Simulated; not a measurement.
# Structure of Ba₅Si₃

Ba₅Si₃, tetragonal, space group P4/ncc (No. 130); a = 8.523 Å and c = 16.539 Å. Cell and atoms were relaxed with r²SCAN.

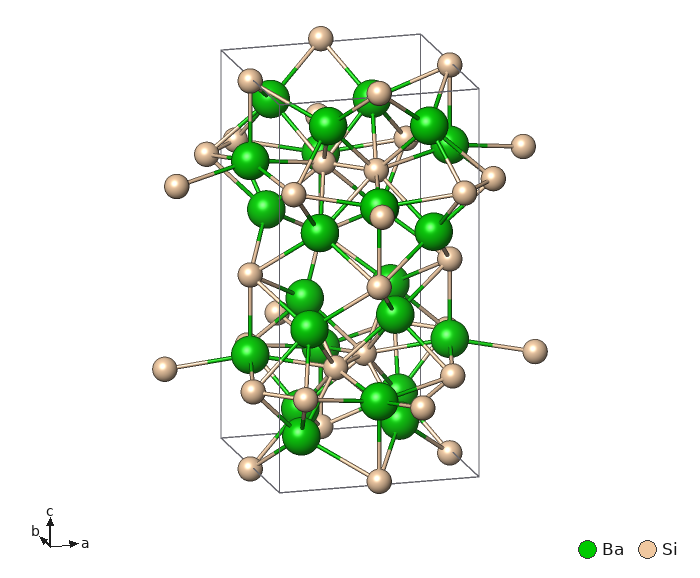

Thin lines mark the conventional cell. Atoms beyond the cell are drawn where they complete the neighbours of those inside.

Of the 20 Ba atoms in the cell, 16 have five Si neighbours, 3.36–3.70 Å away. The other 4 have five Si neighbours, one at 3.41 Å and four at 3.55 Å, at the corners of a square pyramid. Taken together, the bonds run through the whole crystal in three dimensions.

With 4 formula units in a cell of 1201.3 Å³ the density is 4.26 g/cm³. The run says nothing on whether this crystal structure is the stable one.

Run time: 6.9 min on 4 threads of Arm Neoverse V2, shared host (cell relaxation, r2SCAN, Ba5Si3, 32 atoms, k-mesh 5×5×3, cutoff 500 eV).
